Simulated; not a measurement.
**TaSiAs: a Si atom hops into a vacancy**

Aim: the barrier for Si1 to jump 2.54 Å into the empty Si site beside it, in a 2×2×1 supercell of TaSiAs with one Si atom removed. The band relaxes its own ends first.

All numbers below are computed with an electronic-structure code (DFT PBE, plane waves, PAW, scalar-relativistic, no spin polarisation).

**1. The structure to begin with**

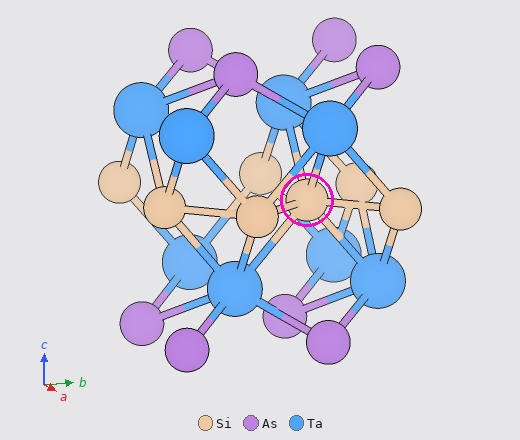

Start, viewed slightly off an axis; silicon light orange, arsenic purple, tantalum blue. Each atom of the cell is drawn once, at one copy chosen for all pictures, so bonds across the cell's faces may be missing. Ringed: Si1.

The empty site lies at (-1.78, -1.79, -0.02) Å, and Si1 starts at (0.01, 0.00, 0.00) Å. All atoms were shaken by about 0.02 Å to break the symmetry.

The coordinates stand in the first input below.

**2. Relaxing the ends and the band**

crystal.atoms is the first end and neb.final_atoms the second, which differs in Si1 alone.

File input.yaml:

```yaml
crystal:
  lattice:
    - [7.10055, 0.0, 0.0]
    - [0.0, 7.10055, 0.0]
    - [0.0, 0.0, 7.972137]
  atoms:
    - { symbol: Si, position: [0.00203872, 0.00010724, -0.00038429] }
    - { symbol: Si, position: [0.24779444, 0.24987588, -0.00112439] }
    - { symbol: As, position: [0.24396364, -0.00117217, 0.6076355] }
    - { symbol: As, position: [-0.00012038, 0.24904347, 0.3889015] }
    - { symbol: Ta, position: [0.25537587, 0.00102069, 0.25588169] }
    - { symbol: Ta, position: [-0.00355506, 0.2497411, 0.7421534] }
    - { symbol: Si, position: [0.00402893, 0.50133867, 0.00162623] }
    - { symbol: Si, position: [0.24517468, 0.74999877, -1.637e-05] }
    - { symbol: As, position: [0.25442689, 0.50136157, 0.6104955] }
    - { symbol: As, position: [-0.00214009, 0.75219754, 0.39081812] }
    - { symbol: Ta, position: [0.24990781, 0.50144591, 0.25681386] }
    - { symbol: Ta, position: [0.00010944, 0.74814224, 0.7431996] }
    - { symbol: Si, position: [0.49976605, -0.0053589, 0.00098148] }
    - { symbol: Si, position: [0.7527459, 0.25273415, -0.00255412] }
    - { symbol: As, position: [0.75292468, 0.00061868, 0.60927409] }
    - { symbol: As, position: [0.50377831, 0.25156222, 0.39311475] }
    - { symbol: Ta, position: [0.75210041, -0.00357978, 0.25548936] }
    - { symbol: Ta, position: [0.50155402, 0.25003474, 0.74394101] }
    - { symbol: Si, position: [0.5010824, 0.50098275, -0.00055925] }
    - { symbol: As, position: [0.7480193, 0.50222561, 0.61063941] }
    - { symbol: As, position: [0.5024546, 0.7487197, 0.3869046] }
    - { symbol: Ta, position: [0.74738383, 0.49984245, 0.25634866] }
    - { symbol: Ta, position: [0.4963069, 0.74833323, 0.74517772] }
kpoints:
  mp_grid: { grid: [2, 2, 2] }
magnetization:
  spin_polarized: false
scf:
  occupations: { method: fermi_dirac, width: 0.05 }
hamiltonian:
  pseudopotentials: { kind: paw }
  xc: pbe
basis:
  ecutwfc: 420
neb:
  images: 5
  relax_end_points: true
  climbing: true
  f_tol: 0.1
  max_iterations: 40
  order_check: false
  final_atoms:
    - { symbol: Si, position: [-0.25132978, -0.25179343, -0.00204809] }
    - { symbol: Si, position: [0.24779444, 0.24987588, -0.00112439] }
    - { symbol: As, position: [0.24396364, -0.00117217, 0.6076355] }
    - { symbol: As, position: [-0.00012038, 0.24904347, 0.3889015] }
    - { symbol: Ta, position: [0.25537587, 0.00102069, 0.25588169] }
    - { symbol: Ta, position: [-0.00355506, 0.2497411, 0.7421534] }
    - { symbol: Si, position: [0.00402893, 0.50133867, 0.00162623] }
    - { symbol: Si, position: [0.24517468, 0.74999877, -1.637e-05] }
    - { symbol: As, position: [0.25442689, 0.50136157, 0.6104955] }
    - { symbol: As, position: [-0.00214009, 0.75219754, 0.39081812] }
    - { symbol: Ta, position: [0.24990781, 0.50144591, 0.25681386] }
    - { symbol: Ta, position: [0.00010944, 0.74814224, 0.7431996] }
    - { symbol: Si, position: [0.49976605, -0.0053589, 0.00098148] }
    - { symbol: Si, position: [0.7527459, 0.25273415, -0.00255412] }
    - { symbol: As, position: [0.75292468, 0.00061868, 0.60927409] }
    - { symbol: As, position: [0.50377831, 0.25156222, 0.39311475] }
    - { symbol: Ta, position: [0.75210041, -0.00357978, 0.25548936] }
    - { symbol: Ta, position: [0.50155402, 0.25003474, 0.74394101] }
    - { symbol: Si, position: [0.5010824, 0.50098275, -0.00055925] }
    - { symbol: As, position: [0.7480193, 0.50222561, 0.61063941] }
    - { symbol: As, position: [0.5024546, 0.7487197, 0.3869046] }
    - { symbol: Ta, position: [0.74738383, 0.49984245, 0.25634866] }
    - { symbol: Ta, position: [0.4963069, 0.74833323, 0.74517772] }
```

Command:

```bash
> dft run input.yaml --threads 4 --pin off --max-ram 8192MiB --backend cpu --events-out ev --progress --plain --runs-dir out
```

Output, cut to the lines that bear on the results:

```text
Warning: neb: disabling space-group detection — the band's intermediate images generally break the endpoint symmetry, so no spatial operation reduces the k-mesh or symmetrises the density, except that a semilocal band can use its path's symmetry ahead of convergence; time reversal is [...]
Warning: RAYON_NUM_THREADS=4 ignored (pool sized by the plan → 4); use --threads N
[...]
Pseudopotentials: kind: paw
Pseudopotential: Si, paw, valence charge 4, recommended cutoff 420 eV (normal), Si.paw
Pseudopotential: As, paw, valence charge 15, recommended cutoff 420 eV (normal), As.paw
Pseudopotential: Ta, paw, valence charge 13, recommended cutoff 420 eV (normal), Ta.paw
Functional definition: PBE
[...]
parallel-image band execution: 4 concurrent image workers
NEB image 0
Crystal: 23 atoms, lattice volume = 401.938 Å³
Basis set: ecut = 420 eV, 7879 PW (Γ), exchange–correlation on 96×96×108 points (8 copies of the dense FFT grid, shifted against one another)
Bands: 152, of which v1, the nominal top of the filled ones, is band 126 counted from 1 (125 counted from 0)
Symmetry: 1 space group operations
k-points: 8
[...]
SCF iter   1: F=—  HF=-122767.477365 eV  |F-HF|=—  |Δ(HF+E_count)|=         —  Δρ=5.01e-3  dr2=1.50e-1  ethr=1.77e-3  ⟨swp⟩=5.5  Hψ=4558  notcnv=0  defer=41
[...]
NSCF: frozen V_eff on 8 k-points
NEB image 6
[...]
NSCF: frozen V_eff on 8 k-points
NEB end point (image 0): max|allowed force component| = 9.425e-1 eV/Å (the criterion of neb.relax_end_points is 2.000e-2)
NEB end point (image 6): max|allowed force component| = 8.756e-1 eV/Å (the criterion of neb.relax_end_points is 2.000e-2)
NEB image 0, for its relaxation
[...]
NEB image 0, for its relaxation
[...]
SCF iter   8: F=—  HF=-122767.471874 eV  |F-HF|=—  |Δ(HF+E_count)|=   5.78e-7  Δρ=7.50e-6  dr2=5.23e-7  ethr=2.18e-9  ⟨swp⟩=2.0  Hψ=2071  notcnv=0  defer=94
```

**3. The output, continued**

Output, continued, cut to the lines that bear on the results:

```text
SCF iter   9: F=—  HF=-122767.471874 eV  |F-HF|=—  |Δ(HF+E_count)|=   4.38e-8  Δρ=3.31e-6  dr2=9.69e-8  ethr=3.97e-11  ⟨swp⟩=4.9  Hψ=4305  notcnv=0
[...]
NEB image 0, for its relaxation
[...]
NEB image 0, for its relaxation
[...]
NEB image 0
[...]
NSCF: frozen V_eff on 8 k-points
NEB end point (image 0): relaxed in 33 SCF iterations, 0.390417 eV lower, largest move of an atom 0.131 Å; not tested for a saddle point
NEB image 6, for its relaxation
[...]
NEB image 6, for its relaxation
[...]
NEB image 6, for its relaxation
[...]
NEB image 6, for its relaxation
[...]
NEB image 6
[...]
SCF iter   5: F=-122767.872219 eV  HF=-122767.872219 eV  |F-HF|=5.82e-11  |Δ(HF+E_count)|=  8.73e-11  Δρ=1.66e-7  dr2=9.51e-11  ethr=1.00e-12  ⟨swp⟩=1.9  Hψ=1215  notcnv=0  defer=1
```

**4. More of the same log**

Output, continued, cut to the lines that bear on the results:

```text
SCF iter   6: F=-122767.872219 eV  HF=-122767.872219 eV  |F-HF|=4.37e-11  |Δ(HF+E_count)|=  1.46e-11  Δρ=8.51e-8  dr2=3.25e-11  ethr=1.00e-12  ⟨swp⟩=1.2  Hψ=2479  notcnv=0
[...]
NSCF: frozen V_eff on 8 k-points
NEB end point (image 6): relaxed in 33 SCF iterations, 0.397533 eV lower, largest move of an atom 0.131 Å; not tested for a saddle point
NEB image 1
[...]
NEB image 2
[...]
NEB image 3
[...]
NEB image 4
[...]
NEB image 5
[...]
SCF iter   8: F=-122767.587008 eV  HF=-122767.587008 eV  |F-HF|=2.13e-8  |Δ(HF+E_count)|=   2.56e-9  Δρ=1.34e-6  dr2=1.57e-8  ethr=3.97e-11  ⟨swp⟩=4.0  Hψ=3738  notcnv=0
[...]
NEB iter   1: max|band force component| = 1.024e0 eV/Å  barrier→ = 1.0079 eV  barrier← = 1.0079 eV  Δτ_max = 0.1151 Å  (69 SCF iters)
[...]
NEB iter   2: max|band force component| = 6.139e-1 eV/Å  barrier→ = 1.0036 eV  barrier← = 1.0036 eV  Δτ_max = 0.0669 Å  (40 SCF iters)
[...]
    - { symbol: Si, position: [0.505772596067219, -0.006840837913170681, 0.0012216701740047527] }
    - { symbol: Si, position: [0.7569028438098881, 0.2443251433765062, 0.0012345547745762173] }
    - { symbol: As, position: [0.7534061759848739, -0.003331349660396642, 0.6163007686683231] }
    - { symbol: As, position: [0.4963319746939518, 0.25373559198071594, 0.39259879295414013] }
    - { symbol: Ta, position: [0.7423082578443004, 0.0077640963964856445, 0.2626726529709299] }
    - { symbol: Ta, position: [0.5015179418462934, 0.24857869983640982, 0.747289972891083] }
    - { symbol: Si, position: [0.505425054114908, 0.5052018135929299, -0.0002679999179727459] }
    - { symbol: As, position: [0.751452615708402, 0.4991360590885521, 0.6124820304429838] }
    - { symbol: As, position: [0.4993719525503531, 0.7512279318470677, 0.38699235167745727] }
    - { symbol: Ta, position: [0.7504747923848374, 0.4990653303047575, 0.25481185515494204] }
    - { symbol: Ta, position: [0.4993050260465822, 0.75025540934396, 0.7446621160448994] }
```

It took 2.2 min on 4 threads of Intel Xeon Gold 6455B (Sapphire Rapids), shared host; peak memory 3.1 GiB.

**5. What the band shows**

The 5 inner images lie between the fixed ends 0 and 6. Energy is taken from image 0, and the path length is the program's own coordinate along the band.

```
image  path (Å)  energy (eV)  Si1–Si19 (Å)  Si1–Si2 (Å)  Si1–Si8 (Å)  Si1–Si7 (Å)     Si1 x y z (Å)  band force (eV/Å)
    0     0.000       0.0000          4.79         2.63         2.51         3.39  -0.08 -0.08 0.00                  -
    1     0.380       0.2471          4.44         2.97         2.54         3.16  -0.34 -0.34 0.00              0.039
    2     0.760       0.6894          4.08         3.34         2.61         2.94  -0.61 -0.62 0.00              0.050
   3*     1.140       0.9187          3.71         3.71         2.75         2.75  -0.89 -0.89 0.00              0.031
    4     1.520       0.6878          3.34         4.08         2.94         2.61  -1.16 -1.16 0.00              0.050
    5     1.900       0.2456          2.96         4.44         3.16         2.54  -1.43 -1.43 0.00              0.039
    6     2.280       0.0000          2.63         4.79         3.39         2.51  -1.69 -1.69 0.00                  -
```

The star marks the climbing image.

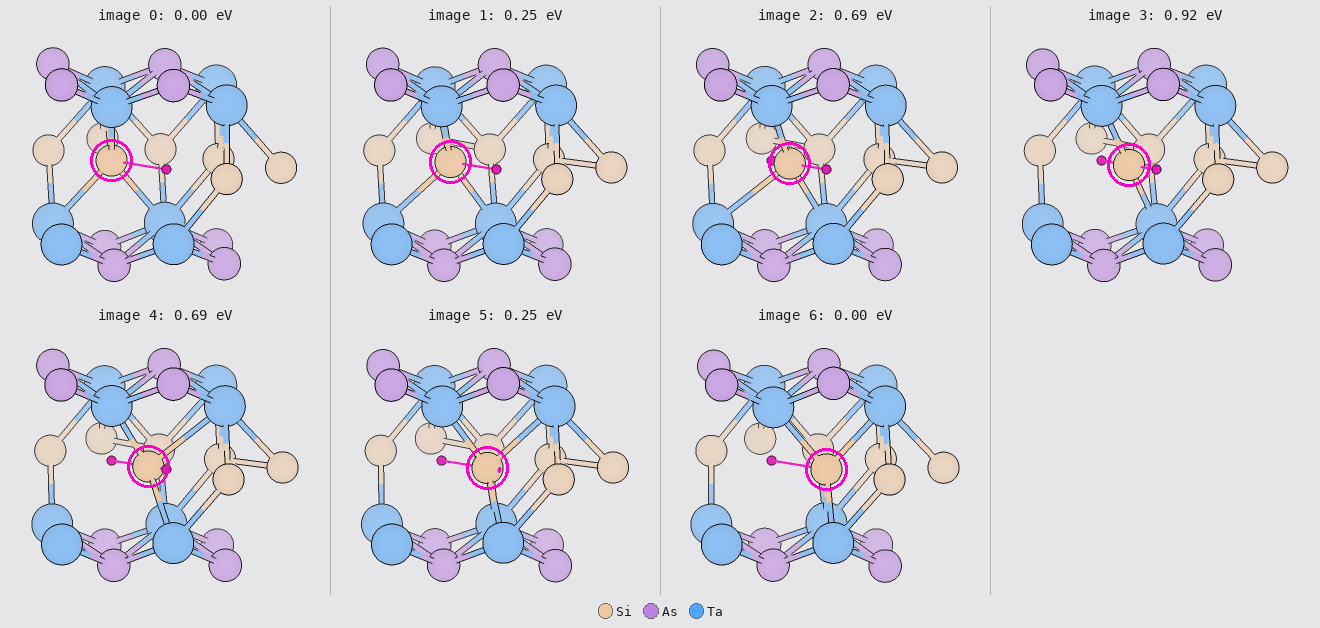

Snapshots along the band, viewed from a free direction. Ringed: Si1. The magenta line is the track of the ringed atom over the whole band, with dots at its ends. Each atom of the cell is drawn once, at one copy chosen for all pictures, so bonds across the cell's faces may be missing; the others are paled. Sticks join atoms closer than a bonding distance in each image.

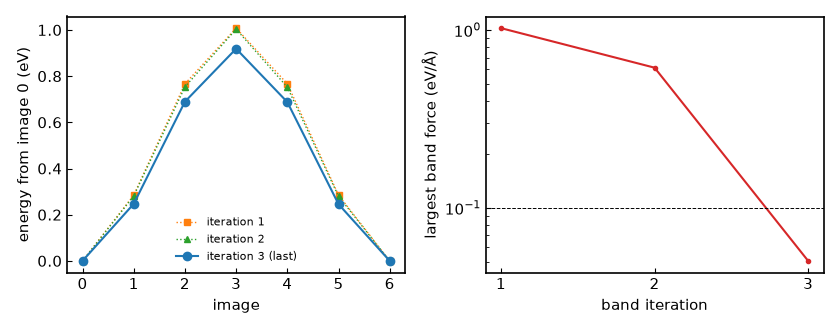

Left: energy of each image for early iterations and the last one (lines only join the points; early values far above the last band run off the scale). Right: the largest band force by iteration, with the threshold dashed.

The top of the band by iteration:

```
iteration  highest image above image 0 (eV)  largest band force (eV/Å)
        1                            1.0079                      1.024
        2                            1.0036                      0.614
        3                            0.9187                      0.050
```

Positions of all images (Å):

```xyz
23
Lattice="7.101 0.000 0.000 0.000 7.101 0.000 0.000 0.000 7.972" Properties=species:S:1:pos:R:3 pbc="T T T" image=0 dE=0.0000
Si   -0.080   -0.081   -0.002
Si    1.777    1.775   -0.002
As    1.777   -0.001    4.849
As    0.000    1.775    3.119
Ta    1.777   -0.008    2.012
Ta   -0.006    1.775    5.957
Si   -0.080    3.632   -0.002
Si    1.776    5.325   -0.016
As    1.777    3.551    4.849
As   -0.025    5.325    3.045
Ta    1.777    3.558    2.012
Ta    0.051    5.325    5.922
Si    3.634   -0.083   -0.002
Si    5.327    1.775    0.012
As    5.327   -0.027    4.924
As    3.553    1.775    3.120
Ta    5.326    0.049    2.046
Ta    3.560    1.775    5.957
Si    3.634    3.632   -0.002
As    5.327    3.577    4.924
As    3.579    5.325    3.044
Ta    5.327    3.501    2.046
Ta    3.503    5.325    5.923
23
Lattice="7.101 0.000 0.000 0.000 7.101 0.000 0.000 0.000 7.972" Properties=species:S:1:pos:R:3 pbc="T T T" image=1 dE=0.2471
Si   -0.343   -0.345   -0.002
Si    1.754    1.753   -0.002
As    1.783   -0.006    4.860
As   -0.004    1.782    3.108
Ta    1.760   -0.008    2.010
Ta   -0.006    1.758    5.959
Si   -0.062    3.612   -0.012
Si    1.767    5.349   -0.020
As    1.800    3.539    4.846
As   -0.024    5.339    3.046
Ta    1.774    3.563    2.009
Ta    0.053    5.290    5.893
Si    3.614   -0.064    0.008
Si    5.351    1.765    0.017
As    5.341   -0.026    4.923
As    3.541    1.799    3.122
Ta    5.292    0.051    2.075
Ta    3.565    1.772    5.960
Si    3.616    3.614   -0.002
As    5.337    3.557    4.905
As    3.559    5.336    3.063
Ta    5.327    3.519    2.041
Ta    3.521    5.325    5.928
23
Lattice="7.101 0.000 0.000 0.000 7.101 0.000 0.000 0.000 7.972" Properties=species:S:1:pos:R:3 pbc="T T T" image=2 dE=0.6894
Si   -0.615   -0.616   -0.002
Si    1.749    1.747   -0.002
As    1.784   -0.009    4.871
As   -0.007    1.782    3.097
Ta    1.767   -0.007    2.020
Ta   -0.005    1.765    5.948
Si   -0.053    3.599   -0.015
Si    1.749    5.366   -0.017
As    1.806    3.530    4.841
As   -0.022    5.347    3.050
Ta    1.770    3.564    2.010
Ta    0.054    5.274    5.878
Si    3.601   -0.055    0.011
Si    5.368    1.747    0.013
As    5.348   -0.024    4.918
As    3.532    1.804    3.127
Ta    5.276    0.053    2.091
Ta    3.565    1.769    5.958
Si    3.603    3.601   -0.002
As    5.338    3.549    4.894
As    3.550    5.336    3.074
Ta    5.326    3.530    2.038
Ta    3.532    5.325    5.930
23
Lattice="7.101 0.000 0.000 0.000 7.101 0.000 0.000 0.000 7.972" Properties=species:S:1:pos:R:3 pbc="T T T" image=3 dE=0.9187
Si   -0.887   -0.889   -0.002
Si    1.739    1.737   -0.002
As    1.782   -0.010    4.883
As   -0.008    1.780    3.085
Ta    1.782   -0.003    2.031
Ta   -0.001    1.781    5.937
Si   -0.047    3.590   -0.014
Si    1.736    5.373   -0.014
As    1.803    3.523    4.838
As   -0.022    5.348    3.055
Ta    1.767    3.560    2.010
Ta    0.057    5.269    5.874
Si    3.591   -0.049    0.010
Si    5.374    1.735    0.010
As    5.350   -0.024    4.913
As    3.524    1.802    3.130
Ta    5.271    0.055    2.094
Ta    3.561    1.765    5.957
Si    3.589    3.587   -0.002
As    5.336    3.544    4.883
As    3.546    5.334    3.085
Ta    5.329    3.544    2.031
Ta    3.545    5.327    5.937
23
Lattice="7.101 0.000 0.000 0.000 7.101 0.000 0.000 0.000 7.972" Properties=species:S:1:pos:R:3 pbc="T T T" image=4 dE=0.6878
Si   -1.160   -1.161   -0.002
Si    1.724    1.723   -0.002
As    1.777   -0.012    4.894
As   -0.010    1.776    3.074
Ta    1.796    0.000    2.037
Ta    0.001    1.794    5.930
Si   -0.040    3.577   -0.017
Si    1.727    5.379   -0.015
As    1.796    3.520    4.841
As   -0.021    5.348    3.050
Ta    1.763    3.556    2.010
Ta    0.052    5.272    5.877
Si    3.579   -0.042    0.013
Si    5.381    1.725    0.011
As    5.350   -0.022    4.918
As    3.521    1.794    3.127
Ta    5.273    0.050    2.090
Ta    3.557    1.761    5.958
Si    3.579    3.577   -0.002
As    5.334    3.543    4.871
As    3.544    5.333    3.097
Ta    5.333    3.559    2.020
Ta    3.561    5.331    5.948
23
Lattice="7.101 0.000 0.000 0.000 7.101 0.000 0.000 0.000 7.972" Properties=species:S:1:pos:R:3 pbc="T T T" image=5 dE=0.2456
Si   -1.431   -1.432   -0.002
Si    1.711    1.710   -0.002
As    1.769   -0.011    4.905
As   -0.010    1.767    3.062
Ta    1.807   -0.001    2.040
Ta    0.001    1.805    5.927
Si   -0.023    3.559   -0.021
Si    1.713    5.388   -0.013
As    1.786    3.526    4.845
As   -0.013    5.350    3.045
Ta    1.763    3.552    2.008
Ta    0.035    5.273    5.892
Si    3.561   -0.024    0.016
Si    5.390    1.712    0.008
As    5.352   -0.015    4.922
As    3.527    1.785    3.122
Ta    5.275    0.034    2.075
Ta    3.554    1.762    5.959
Si    3.573    3.572   -0.002
As    5.332    3.543    4.859
As    3.544    5.330    3.108
Ta    5.333    3.567    2.009
Ta    3.568    5.332    5.958
23
Lattice="7.101 0.000 0.000 0.000 7.101 0.000 0.000 0.000 7.972" Properties=species:S:1:pos:R:3 pbc="T T T" image=6 dE=0.0000
Si   -1.694   -1.695   -0.003
Si    1.693    1.692   -0.002
As    1.749   -0.001    4.924
As    0.001    1.747    3.043
Ta    1.825   -0.001    2.045
Ta    0.001    1.824    5.923
Si    0.001    3.550   -0.015
Si    1.694    5.406   -0.002
As    1.774    3.550    4.848
As    0.001    5.351    3.044
Ta    1.769    3.549    2.011
Ta    0.001    5.275    5.923
Si    3.551   -0.001    0.010
Si    5.408    1.693   -0.003
As    5.353    0.000    4.924
As    3.551    1.772    3.119
Ta    5.277   -0.001    2.045
Ta    3.551    1.768    5.957
Si    3.551    3.549   -0.002
As    5.328    3.549    4.848
As    3.551    5.326    3.120
Ta    5.333    3.550    2.011
Ta    3.551    5.331    5.956
```

**6. Summary of results**

| quantity | value |
| --- | --- |
| relaxation of the ends | 0.390 eV lower, moves up to 0.13 Å; 0.398 eV lower, moves up to 0.13 Å |
| barrier forwards | 0.92 eV |
| barrier backwards | 0.92 eV |
| second end relative to first | 0.000 eV |
| highest image | 3 of 0 to 6, climbing |
| band iterations | 3 |

What this shows: The top lies 0.92 eV above the first end, or 36 kT at room temperature, which at an assumed attempt frequency of 10^13 s⁻¹ means a rate near 10^-2 s⁻¹. The ends differ by 1 meV at most. The input switches the test of curvatures off, so the top was not shown to be a first-order saddle. The top still moved by 85 meV in the last iteration, which bounds the digits to trust. The cell of 23 atoms is small, so the barrier is not converged with size.
